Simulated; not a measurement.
# N_P in GaP: formation energy and charge states

N on a P site (N_P) in GaP (F4̄3m), in a supercell of 54 atoms. The total energies were computed with HSE06, at geometries from r²SCAN. Formation energies are given with chemical potentials of the pure elements. For P that is the P-rich limit. Other conditions shift all charge states alike, by an amount that depends on the compounds of N too. The solid line is the lowest formation energy, dotted lines continue each charge state, and the slope is the charge.

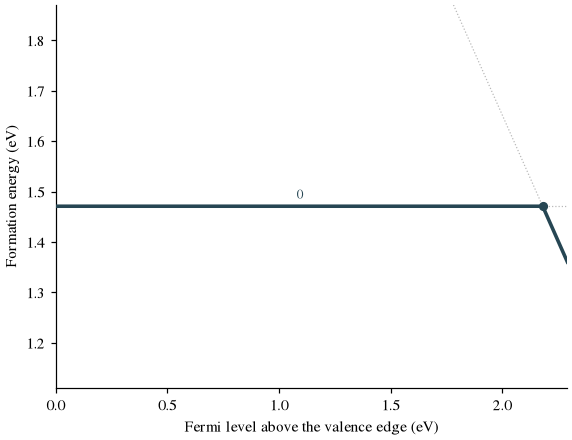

As the Fermi level rises through the gap, the lowest state goes 0 → −1. The transition level is ε(0/−1) = 2.18 eV above the valence edge. ε(0/−1) lies so close to a band edge that a cell of 54 atoms can't tell it from a shallow level.

Charge states from +1 to −1 were run. In charge state +1 carriers would sit in a band of the host, so it is left out. The corrections for finite cell size reach 0.24 eV. The gap is 2.29 eV in HSE06. N is taken from the pure element. If one of its compounds is more stable under these conditions, the defect costs more, by the same amount in every charge state.

Measured cost of this study's runs, whether or not they are used above, on shared hosts:

| run | level | formula | atoms | charge | k-mesh | cutoff | hardware | wall time |
| --- | --- | --- | --- | --- | --- | --- | --- | --- |
| SCF and fields at the nuclei | HSE06, spin-polarised | Ga27P26N | 54 | -1 | 2×2×2 | 420 eV | 1 × NVIDIA GB200 (shared by up to 2 runs) with 32 threads of Arm Neoverse V2 | 47 s |
| SCF | HSE06 | Ga27P26N | 54 | 0 | 2×2×2 | 420 eV | 1 × NVIDIA GB200 (shared by up to 2 runs) with 32 threads of Arm Neoverse V2 | 20 s |
| SCF and fields at the nuclei | HSE06, spin-polarised | Ga27P26N | 54 | +1 | 2×2×2 | 420 eV | 1 × NVIDIA GB200 (shared by up to 2 runs) with 32 threads of Arm Neoverse V2 | 46 s |
| SCF | HSE06 | GaP | 54 | 0 | 2×2×2 | 420 eV | 1 × NVIDIA GB200 (shared by up to 2 runs) with 32 threads of Arm Neoverse V2 | 12 s |
| SCF | HSE06 | GaP | 2 | 0 | 6×6×6 | 420 eV | 1 × NVIDIA GB200 (shared by up to 2 runs) with 32 threads of Arm Neoverse V2 | 2.6 s |
| place-levels (post-processing) | HSE06 | Ga27P26N | 54 | 0 | – | – | 32 threads of Arm Neoverse V2 | 0.19 s |

Each time is that of one step. Some steps read the files of earlier runs, which need not all be listed here.
